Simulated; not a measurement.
## AlNi (Pm-3m): modes against uniaxial strain along [110]

Wanted: the shifts of the zone-centre modes of AlNi (Pm-3m) with strain.

Calculated with an electronic-structure code; DFT LDA, scalar-relativistic, plane waves, PAW; PAW set soft_1.

The database entry behind the starting cell differs from later determinations by our own check (about 0.2 % short), so it need not match the best structure at ambient conditions.

## 1. Set-up

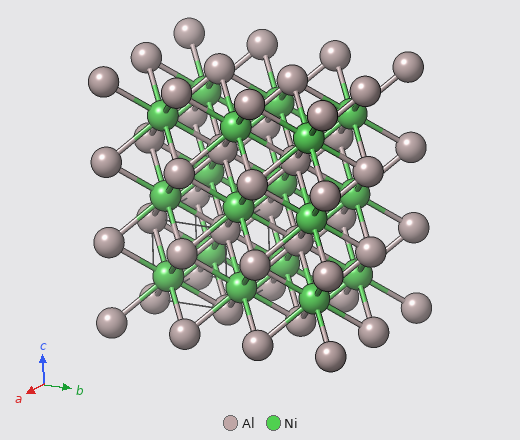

Start, viewed slightly off an axis; aluminium light grey, nickel green. 2×3×3 cells are drawn. Some periodic images of atoms are drawn too.

## 2. A rough relaxation first

The start is far from rest, so a relaxation with loose tolerances brings it close first.

input.yaml

```yaml
crystal:
  lattice:
    - [2.881, 0.0, 0.0]
    - [0.0, 2.881, 0.0]
    - [0.0, 0.0, 2.881]
  atoms:
    - { symbol: Al, position: [0.0, 0.0, 0.0] }
    - { symbol: Ni, position: [0.5, 0.5, 0.5] }
kpoints:
  mp_grid: { grid: [8, 8, 8] }
hamiltonian:
  xc: lda
  pseudopotentials: { kind: paw, paw: { folder: soft_1 }, xc_functional: pbe }
scf:
  occupations: { method: gaussian, width: 0.1 }
output:
  forces: true
  stress: true
  eigenvalues: true
relax:
  adjacent_minimum: "off"
  f_tol: 0.05
  max_steps: 80
  cell: { stress_tol: 0.5 }
```

Started as:

```sh
> dft run input.yaml --threads 4 --pin off --max-ram 10240MiB --backend cpu --events-out ev --progress --plain --runs-dir out
```

Numbers of over 12 decimals in the logs are rounded to 6 here.

Log:

```text
The last accepted step is kept in <dir> (removed where the run ends without a failure and the disk answers)
Engine: dft, x86_64-unknown-linux-gnu
Pseudopotentials: kind: paw
Pseudopotential: Al, paw, valence charge 3, recommended cutoff 420 eV (normal), soft_1/Al.paw
Pseudopotential: Ni, paw, valence charge 18, recommended cutoff 420 eV (normal), soft_1/Ni.paw
Functional definition: SPW92
[...]
--- Relaxed structure (3 steps of the walk, 3 accepted, 1 SCFs on fresh bases) ---
  F+E_penalty+E_count = -6287.66991959 eV   max|allowed force component| = 2.169e-30 eV/Å   (the final SCF, on the basis selected at the relaxed cell)
  cell:  # Å, volume = 22.7002 Å³
    - [2.831458, 0.0, 0]
    - [0, 2.831458, 0.0]
    - [0, 0.0, 2.831458]
  atoms:
    - { symbol: Al, position: [0, 0, 0] }
    - { symbol: Ni, position: [0.5, 0.5, 0.5] }
[key lines of the parts left out:]
SCF converged after 8 iterations
Free energy (F): -6287.669920 eV
Fermi energy:    14.366735 eV
P = ⅓ Tr σ = 0.2934 GPa (2.934 kbar)
```

Wall time 2.1 s (4 threads of Intel Xeon Platinum 8375C at 2.90GHz (Ice Lake), shared host); peak memory 0.35 GiB.

This run has no spin polarisation, although Ni can carry a moment.

Step by step:

| step | energy less that of the first step (eV) | largest force component (eV/Å) | pressure (GPa) | volume (Å³) |
| --- | --- | --- | --- | --- |
| 1 | 0.0000 | 0.0000 | -8.41 | 23.91 |
| 2 | -0.0276 | 0.0000 | -3.44 | 23.18 |
| 3 | -0.0325 | 0.0000 | 0.32 | 22.70 |
| 4* | -0.0323 | 0.0000 | 0.29 | 22.70 |

Relaxation steps marked * repeat the geometry before them on a plane-wave basis chosen anew for their cell, so energy and pressure can jump there.

Forces are held to the 48 operations that the run works with; a distortion that breaks them can't arise in this run.

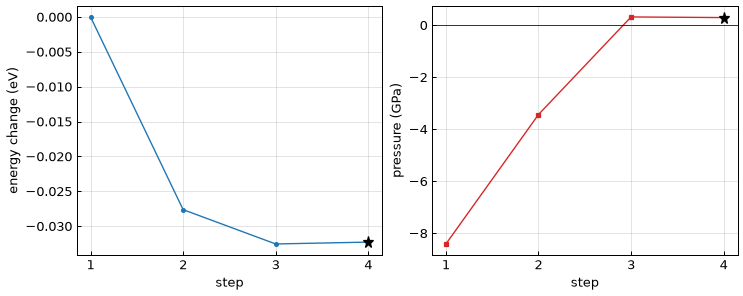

Energy and pressure along the relaxation. Stars mark steps on a basis chosen anew.

| conventional cell, symmetrised | before | after | change |
| --- | --- | --- | --- |
| a (Å) | 2.881 | 2.831 | -1.7 % |
| b (Å) | 2.881 | 2.831 | -1.7 % |
| c (Å) | 2.881 | 2.831 | -1.7 % |
| volume (Å³/atom) | 11.96 | 11.35 | -5.1 % |

Final coordinates:

```cif
data_structure
_symmetry_space_group_name_H-M 'P 1'
_symmetry_Int_Tables_number 1
_cell_length_a 2.8315
_cell_length_b 2.8315
_cell_length_c 2.8315
_cell_angle_alpha 90.000
_cell_angle_beta 90.000
_cell_angle_gamma 90.000
_cell_volume 22.70
loop_
_atom_site_label
_atom_site_type_symbol
_atom_site_fract_x
_atom_site_fract_y
_atom_site_fract_z
_atom_site_occupancy
Al1 Al 0.00000 0.00000 0.00000 1
Ni2 Ni 0.50000 0.50000 0.50000 1
```

Numbers from this step:

```
pressure          : 0.2934 GPa
volume per atom   : 11.35 Å³
gap on the k-mesh : 0 eV
```

In this step the volume went from 11.96 to 11.35 Å³/atom.

## 3. Relaxation

Harmonic phonons are second derivatives at a point where the forces vanish, and they are wanted at zero stress, so atoms and cell are relaxed first.

input.yaml, the sections that differ from step 2:

```yaml
crystal:
  lattice:
    - [2.8314582942, 0.0, 0.0]
    - [0.0, 2.8314582942, 0.0]
    - [0.0, 0.0, 2.8314582942]
  atoms:
    - { symbol: Al, position: [0.0, 0.0, 0.0] }
    - { symbol: Ni, position: [0.5, 0.5, 0.5] }
kpoints:
  mp_grid: { grid: [14, 14, 14] }
output:
  forces: true
  stress: true
  eigenvalues: true
  write_density: true
  write_potential: true
  elf: true
  volumetric_format: npy
relax:
  adjacent_minimum: "off"
  f_tol: 0.005
  max_steps: 80
  cell: { stress_tol: 0.05 }
# hamiltonian, scf: as in step 2
```

Log:

```text
[...]
Crystal: 2 atoms, lattice volume = 22.700 Å³
Basis set: ecut = 420 eV, 461 PW (Γ)
Bands: 15, of which v1, the nominal top of the filled ones, is band 11 counted from 1 (10 counted from 0)
Symmetry: 48 space group operations
[...]
k-points: 120 of 2744
[...]
SCF iter   1: F=—  HF=-6288.056472 eV  |F-HF|=—  |Δ(HF+E_count)|=         —  Δρ=7.26e-2  dr2=1.29e0  ethr=3.10e-3  ⟨swp⟩=4.1  Hψ=8016  notcnv=0
[...]
SCF iter   8: F=-6287.674480 eV  HF=-6287.674480 eV  |F-HF|=2.94e-9  |Δ(HF+E_count)|=   9.24e-8  Δρ=4.38e-6  dr2=2.53e-9  ethr=4.76e-10  ⟨swp⟩=9.4  Hψ=11890  notcnv=0
SCF 1 converged in 8 iterations: F = -6287.674480 eV  dr2 = 2.53e-9
[...]
relax step   1: F+E_penalty+E_count = -6287.67448041 eV  Δ(F+E_penalty+E_count) = +0.000e0 eV  max|allowed force component| = 6.409e-30 eV/Å  Δτ_max = 0.0000 Å  P = +0.159 GPa  Ω = 22.700 Å³  (8 SCF iters, dr2 threshold 1.00e-7 eV, accepted)
Crystal: 2 atoms, lattice volume = 22.711 Å³
[...]
SCF iter   6: F=-6287.674485 eV  HF=-6287.674485 eV  |F-HF|=0.00e0  |Δ(HF+E_count)|=  1.82e-12  Δρ=1.52e-9  dr2=2.08e-16  ethr=1.00e-12  ⟨swp⟩=3.3  Hψ=6654  notcnv=0
SCF 2 converged in 6 iterations: F = -6287.674485 eV  dr2 = 2.08e-16
relax step   2: F+E_penalty+E_count = -6287.67448476 eV  Δ(F+E_penalty+E_count) = -4.353e-6 eV  max|allowed force component| = 2.169e-30 eV/Å  Δτ_max = 0.0000 Å  P = +0.070 GPa  Ω = 22.711 Å³  energy of the carried Pulay correction = -3.378e-6 eV  (6 SCF iters, accepted)
Crystal: 2 atoms, lattice volume = 22.720 Å³
[...]
SCF iter   6: F=-6287.674484 eV  HF=-6287.674484 eV  |F-HF|=9.09e-13  |Δ(HF+E_count)|=    0.00e0  Δρ=1.14e-9  dr2=1.08e-16  ethr=1.00e-12  ⟨swp⟩=3.1  Hψ=6606  notcnv=0
SCF 3 converged in 6 iterations: F = -6287.674484 eV  dr2 = 1.08e-16
relax step   3: F+E_penalty+E_count = -6287.67448397 eV  Δ(F+E_penalty+E_count) = +7.874e-7 eV  max|allowed force component| = 3.977e-30 eV/Å  Δτ_max = 0.0000 Å  P = +0.000 GPa  Ω = 22.720 Å³  energy of the carried Pulay correction = -6.023e-6 eV  (6 SCF iters, accepted)
[...]
SCF iter   8: F=-6287.674491 eV  HF=-6287.674491 eV  |F-HF|=9.09e-13  |Δ(HF+E_count)|=  9.09e-13  Δρ=4.81e-11  dr2=2.42e-19  ethr=1.00e-12  ⟨swp⟩=1.4  Hψ=4172  notcnv=0
SCF 4 converged in 8 iterations: F = -6287.674491 eV  dr2 = 2.42e-19
relax step   4: F+E_penalty+E_count = -6287.67449129 eV  Δ(F+E_penalty+E_count) = -7.318e-6 eV  max|allowed force component| = 4.133e-30 eV/Å  Δτ_max = 0.0000 Å  P = +0.001 GPa  Ω = 22.720 Å³  stress off target by 9.52e-4 GPa  SCF on the basis re-selected at this cell (its energy is not comparable with the rows above)  (8 SCF iters)
basis re-selected at this cell: Δ(F+E_penalty+E_count) = -7.318e-6 eV, ΔP = +0.001 GPa vs the last step (what re-selecting the basis moved, of the pressure what is left beyond the Pulay correction that the steps carried, after the strain that the cell walked since its last selection, with what the two solves' SCF thresholds leave and, on support functions, any second-order correction that the steps lacked; it is no m [...]
SCF converged after 8 iterations
Free energy (F): -6287.674491 eV
[...]
Internal energy: -6287.669568 eV  (E = F + TS)
E sigma→0 (E₀):  -6287.672030 eV
Entropy (-TS):   -0.004924 eV (-2.462 meV/atom)
Fermi energy:    14.396770 eV
[...]
--- Stress (GPa, compression-positive) ---
        0.000952      -0.000000      -0.000000
       -0.000000       0.000952      -0.000000
       -0.000000      -0.000000       0.000952
  P = ⅓ Tr σ = 0.0010 GPa (0.010 kbar)
--- Band table (eV; the first three rows and the last of 120) ---
  k-point 0: bands = [... 7 lower, 12.7606, 12.7606, 12.7606, 20.0908, 20.0908, 20.0908, 22.7674, 22.7674]
  k-point 1: bands = [... 7 lower, 12.7165, 12.7165, 12.7654, 19.0984, 20.2191, 20.2191, 22.7684, 23.6672]
  k-point 2: bands = [... 7 lower, 12.5975, 12.5975, 12.7790, 17.4700, 20.5911, 20.5911, 22.7711, 24.9776]
  k-point 119: bands = [... 7 lower, 13.3652, 13.3652, 16.3681, 16.3681, 16.3681, 18.4721, 19.1532, 19.1532]
--- Relaxed structure (3 steps of the walk, 3 accepted, 1 SCFs on fresh bases) ---
[...]
cell:  # Å, volume = 22.7195 Å³
    - [2.832260, 0, 0]
    - [0, 2.832260, 0]
    - [0, 0, 2.832260]
  atoms:
    - { symbol: Al, position: [0, 0, 0] }
    - { symbol: Ni, position: [0.5, 0.5, 0.5] }
```

It took 4.6 s on 4 threads; peak memory 0.41 GiB; 15 s of CPU time.

Little changed from the start: no atom moved by 0.005 Å and no cell edge by 0.1 %.

Numbers from this step:

| Item | Value |
| --- | --- |
| pressure | 9.52e-4 GPa |
| volume per atom | 11.36 Å³ |

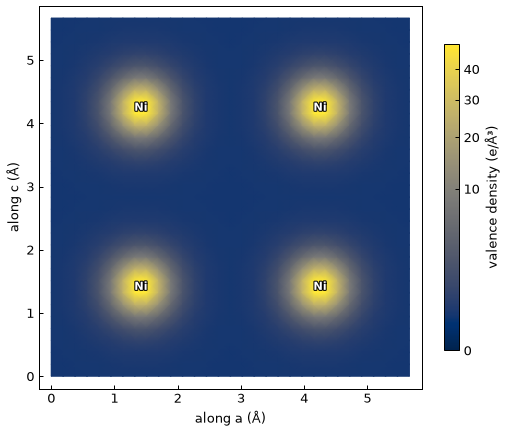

Valence density in the ac plane at fractional y = 0.500, with atoms of Ni within 0.2 Å of it. It is the smooth field of the valence electrons, not physical close to the nuclei. The colour scale is stretched toward low values.

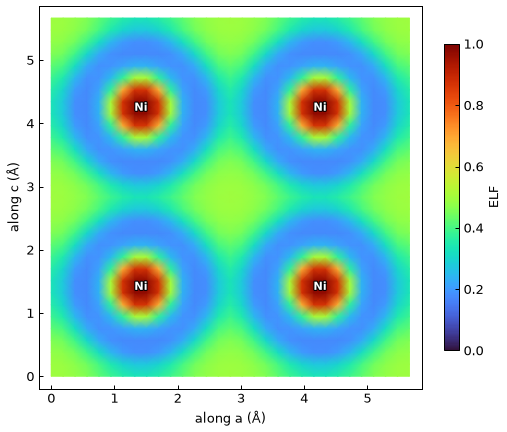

ELF in the ac plane at fractional y = 0.500, with atoms of Ni within 0.2 Å of it. It is the smooth field of the valence electrons, not physical close to the nuclei.

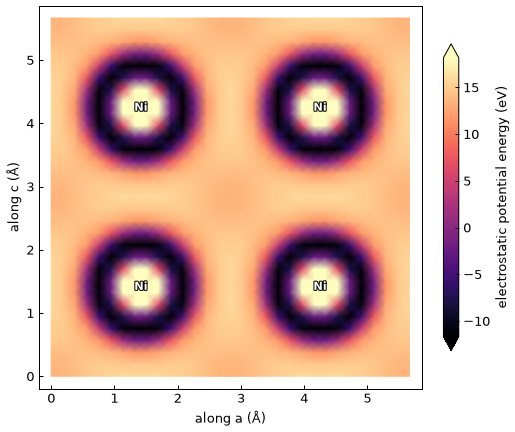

Electrostatic potential energy in the ac plane at fractional y = 0.500, with atoms of Ni within 0.2 Å of it. With pseudopotentials it is smooth inside the atoms' cores, unlike the true potential.

In this step the volume went from 11.35 to 11.36 Å³/atom.

## 4. Tight relaxation

Phonons need small forces and stress, so the relaxation is finished with tight tolerances on 16×16×16 k points.

input.yaml

```yaml
crystal:
  lattice:
    - [2.832259995, 0.0, 0.0]
    - [0.0, 2.832259995, 0.0]
    - [0.0, 0.0, 2.832259995]
  atoms:
    - { symbol: Al, position: [0.0, 0.0, 0.0] }
    - { symbol: Ni, position: [0.5, 0.5, 0.5] }
kpoints:
  mp_grid: { grid: [16, 16, 16] }
hamiltonian:
  xc: lda
  pseudopotentials: { kind: paw, paw: { folder: soft_1 }, xc_functional: pbe }
scf:
  occupations: { method: methfessel_paxton, width: 0.2 }
output:
  forces: true
  stress: true
  eigenvalues: true
relax:
  adjacent_minimum: "off"
  f_tol: 0.001
  max_steps: 60
  cell: { stress_tol: 0.01 }
```

Log:

```text
[...]
Crystal: 2 atoms, lattice volume = 22.720 Å³
Basis set: ecut = 420 eV, 461 PW (Γ)
Bands: 15, of which v1, the nominal top of the filled ones, is band 11 counted from 1 (10 counted from 0)
Symmetry: 48 space group operations
[...]
k-points: 165 of 4096
[...]
k-point 164: bands = [... 7 lower, 13.3755, 13.3755, 16.3746, 16.3746, 16.3746, 18.4806, 19.1625, 19.1625]
--- Relaxed structure (3 steps of the walk, 3 accepted, 1 SCFs on fresh bases) ---
[...]
cell:  # Å, volume = 22.7113 Å³
    - [2.831917, 0, 0]
    - [0, 2.831917, 0]
    - [0, 0, 2.831917]
  atoms:
    - { symbol: Al, position: [0, 0, 0] }
    - { symbol: Ni, position: [0.5, 0.5, 0.5] }
[key lines of the parts left out:]
SCF converged after 3 iterations
Free energy (F): -6287.674530 eV
Fermi energy:    14.428828 eV
P = ⅓ Tr σ = 0.0011 GPa (0.011 kbar)
```

It took 5 s on 4 threads; peak memory 0.43 GiB.

Little changed from the start: no atom moved by 0.005 Å and no cell edge by 0.1 %.

This step gave:

```
pressure : 0.001145 GPa
```

The forces vanish by symmetry and the pressure is 0.001 GPa, within the tolerances set. The cell now holds 11.36 Å³/atom.

## 5. Zone-centre response at rest

Phonons follow from the second derivative of the energy, found here by linear response.

The modes at rest are the reference of the series.

input.yaml, the sections that differ from step 4:

```yaml
crystal:
  lattice:
    - [2.8319166168, 0.0, 0.0]
    - [0.0, 2.8319166168, 0.0]
    - [0.0, 0.0, 2.8319166168]
  atoms:
    - { symbol: Al, position: [0.0, 0.0, 0.0] }
    - { symbol: Ni, position: [0.5, 0.5, 0.5] }
output:
  eigenvalues: true
phonons:
  method: dfpt
# kpoints, hamiltonian, scf: as in step 4
# relax: removed
```

Log:

```text
[...]
Crystal: 2 atoms, lattice volume = 22.711 Å³
Basis set: ecut = 420 eV, 461 PW (Γ), exchange–correlation on 40×40×40 points (8 copies of the dense FFT grid, shifted against one another)
Bands: 15, of which v1, the nominal top of the filled ones, is band 11 counted from 1 (10 counted from 0)
Symmetry: 48 space group operations
k-points: 405 of 4096 (irreducible under 8 space group operations, time reversal used)
[...]
SCF iter   1: F=—  HF=-6288.058627 eV  |F-HF|=—  |Δ(HF+E_count)|=         —  Δρ=7.31e-2  dr2=1.30e0  ethr=3.10e-3  ⟨swp⟩=4.0  Hψ=27016  notcnv=0
[...]
SCF iter   9: F=-6287.674529 eV  HF=-6287.674529 eV  |F-HF|=6.37e-12  |Δ(HF+E_count)|=  3.35e-10  S|Δr|=    0.00e0  Δρ=1.91e-7  dr2=4.70e-12  ethr=1.00e-12  ⟨swp⟩=5.3  Hψ=31085  notcnv=0
SCF 1 converged in 9 iterations: F = -6287.674529 eV  dr2 = 4.70e-12
[...]
DFPT response loops at Γ: preconditioner auto → Kerker (q_TF=auto, 2.693 Å⁻¹) (partly filled bands, converged f_vac=0.000); β = 1.00, the filter's whole step (`scf.mixing.beta` (0.50) is not read by the response loops under this deck's `scf.mixing.preconditioner`; to damp them name `kerker` or `kerker_dos`, under which they read `scf.mixing.beta`, and type it under 1.00, their step now; both keys bind the ground state too); Broyden in place of MSR1
SCF converged after 9 iterations
[...]
Free energy (F): -6287.674529 eV
[...]
Internal energy: -6287.675536 eV  (E = F + TS)
E sigma→0 (E₀):  -6287.674781 eV
Entropy (-TS):   0.001007 eV (0.503 meV/atom)
Fermi energy:    14.428827 eV
[...]
--- Band table (eV; the first three rows and the last of 405) ---
  k-point 0: bands = [... 7 lower, 12.7700, 12.7700, 12.7700, 20.0987, 20.0987, 20.0987, 22.7756, 22.7756]
  k-point 1: bands = [... 7 lower, 12.7360, 12.7360, 12.7738, 19.2954, 20.1971, 20.1971, 22.7762, 23.5090]
  k-point 2: bands = [... 7 lower, 12.6419, 12.6419, 12.7844, 17.8878, 20.4847, 20.4847, 22.7782, 24.6781]
  k-point 404: bands = [... 7 lower, 13.3755, 13.3755, 16.3746, 16.3746, 16.3746, 18.4806, 19.1625, 19.1625]
--- Phonons (Γ-DFPT): 2 representative perturbations + reference, on 405 of 4096 k-points (Σ response iterations 7) ---
  k mesh reduced under 8 symmetry operations, with k and −k counted as one. Each operation leaves every solved perturbation unchanged. A smaller set is not used because it would not reduce the number of displacements times k-points to solve
  ASR residual: 1.143e-4 → 0.000e0 eV/Å²; symmetrization residual: 1.169e-6 eV/Å²
  ASR residual per site (eV/Å²): 4.67e-6 1.14e-4
  Γ frequencies (cm⁻¹): 0.00 0.00 0.00 307.26 307.26 307.26
  non-analytic LO–TO correction: not included (Born effective charges unavailable; polar crystals: no LO–TO splitting at Γ)
```

It took 13 s on 4 threads; peak memory 0.74 GiB; 43 s of CPU time.

This step gave:

| Item | Value |
| --- | --- |
| sum-rule residual before enforcement | 1.14e-4 eV/Å² |
| point group | m-3m |
| highest optical mode at the zone centre (no LO-TO term) | 307.3 cm⁻¹ |
| lowest optical zone-centre mode | 307.3 cm⁻¹ |

Patterns of degenerate modes are one choice out of their space. The modes at Γ (shares of kinetic energy by element, %):

| mode | frequency (cm⁻¹) | symmetry | Al % | Ni % |
| --- | --- | --- | --- | --- |
| 1 | 0.0 | acoustic | 31 | 69 |
| 2 | 0.0 | acoustic | 31 | 69 |
| 3 | 0.0 | acoustic | 31 | 69 |
| 4 | 307.3 | T1u | 69 | 31 |
| 5 | 307.3 | T1u | 69 | 31 |
| 6 | 307.3 | T1u | 69 | 31 |

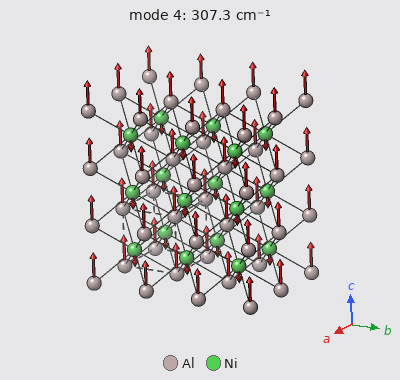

Displacement patterns of mode 4 at Γ; arrows are exaggerated. 2×3×3 cells are drawn. Some periodic images of atoms are drawn too.

Before it was imposed, the acoustic sum rule was missed by 1.1e-4 eV/Å². Small misses are needed for a sound result but don't prove that mesh and cutoff are converged. The lowest optical mode is real, 307 cm⁻¹.

## 6. A member of the series: uniaxial strain of +4 % along [110]

The cell takes a uniaxial strain of +4 % along [110]. The strained length and the angles are held, while the rest of the cell and the atoms relax.

input.yaml, the sections that differ from step 5:

```yaml
crystal:
  lattice:
    - [2.8917905436, 0.0534027379, 0.0]
    - [0.0534027379, 2.8917905436, 0.0]
    - [0.0, 0.0, 2.7820255421]
  atoms:
    - { symbol: Al, position: [0.0, 0.0, 0.0] }
    - { symbol: Ni, position: [0.5, 0.5, 0.5] }
  conventional_axes: [[1, 1, 0], [-1, 1, 0], [0, 0, 1]]
output:
  forces: true
  stress: true
  eigenvalues: true
relax:
  adjacent_minimum: "off"
  f_tol: 0.001
  max_steps: 60
  cell: { stress_tol: 0.01, fix: [a, angles] }
# kpoints, hamiltonian, scf: as in step 5
# phonons: removed
```

Log:

```text
[...]
Crystal: 2 atoms, lattice volume = 23.257 Å³
Basis set: ecut = 420 eV, 461 PW (Γ)
Bands: 15, of which v1, the nominal top of the filled ones, is band 11 counted from 1 (10 counted from 0)
Symmetry: 8 space group operations
[...]
k-points: 657 of 4096
[...]
k-point 656: bands = [... 7 lower, 13.0050, 13.1185, 15.8138, 16.0606, 16.2812, 18.0642, 18.3766, 18.7116]
--- Relaxed structure (5 steps of the walk, 5 accepted, 1 SCFs on fresh bases) ---
[...]
cell:  # Å, volume = 23.1427 Å³
    - [2.893737, 0.051456, 0.0]
    - [0.051456, 2.893737, 0.0]
    - [0.0, 0.0, 2.764610]
  atoms:
    - { symbol: Al, position: [0, 0, 0] }
    - { symbol: Ni, position: [0.5, 0.5, 0.500000] }
[key lines of the parts left out:]
SCF converged after 4 iterations
Free energy (F): -6287.648458 eV
Fermi energy:    14.101426 eV
P = ⅓ Tr σ = -2.9826 GPa (-29.826 kbar)
```

Elapsed: 21 s, on 4 threads; peak memory 0.57 GiB.

The steps of the relaxation:

| step | energy less that of the first step (eV) | largest force component (eV/Å) | pressure (GPa) | volume (Å³) |
| --- | --- | --- | --- | --- |
| 1 | 0.0000 | 0.0000 | -3.84 | 23.26 |
| 2 | -0.0004 | 0.0000 | -3.38 | 23.20 |
| 3 | -0.0006 | 0.0000 | -2.95 | 23.14 |
| 4 | -0.0006 | 0.0000 | -2.97 | 23.14 |
| 5 | -0.0006 | 0.0000 | -2.98 | 23.14 |
| 6* | -0.0005 | 0.0000 | -2.98 | 23.14 |

Relaxation steps marked * repeat the geometry before them on a plane-wave basis chosen anew for their cell, so energy and pressure can jump there.

The run keeps the 8 symmetry operations that it works with, so distortions that break them were not tested.

| conventional cell, symmetrised | before | after | change |
| --- | --- | --- | --- |
| a (Å) | 4.014 | 4.020 | +0.1 % |
| b (Å) | 4.165 | 4.165 | +0.0 % |
| c (Å) | 2.782 | 2.765 | -0.6 % |
| volume (Å³/atom) | 11.63 | 11.57 | -0.5 % |

Final coordinates:

```xyz
2
Lattice="2.8937 0.0515 0.0000 0.0515 2.8937 0.0000 0.0000 0.0000 2.7646" Properties=species:S:1:pos:R:3 pbc="T T T"
Al    0.0000    0.0000    0.0000
Ni    1.4726    1.4726    1.3823
```

Numbers from this step:

| Property | Result |
| --- | --- |
| pressure | -2.983 GPa |
| volume per atom | 11.57 Å³ |

The forces vanish by symmetry.

The cell shrank by 0.5 % in volume.

(Continued in part 2 of 2.)

[Logs are printed without paths, hosts, clocks, repeated set-up lines and the standing remarks that a program may print on its own settings, such as how far it seeks lower states.]

[Hosts, paths, dates, database ids (printed as entryN), source tags and the programs' standing remarks are cut or masked in the printed files.]
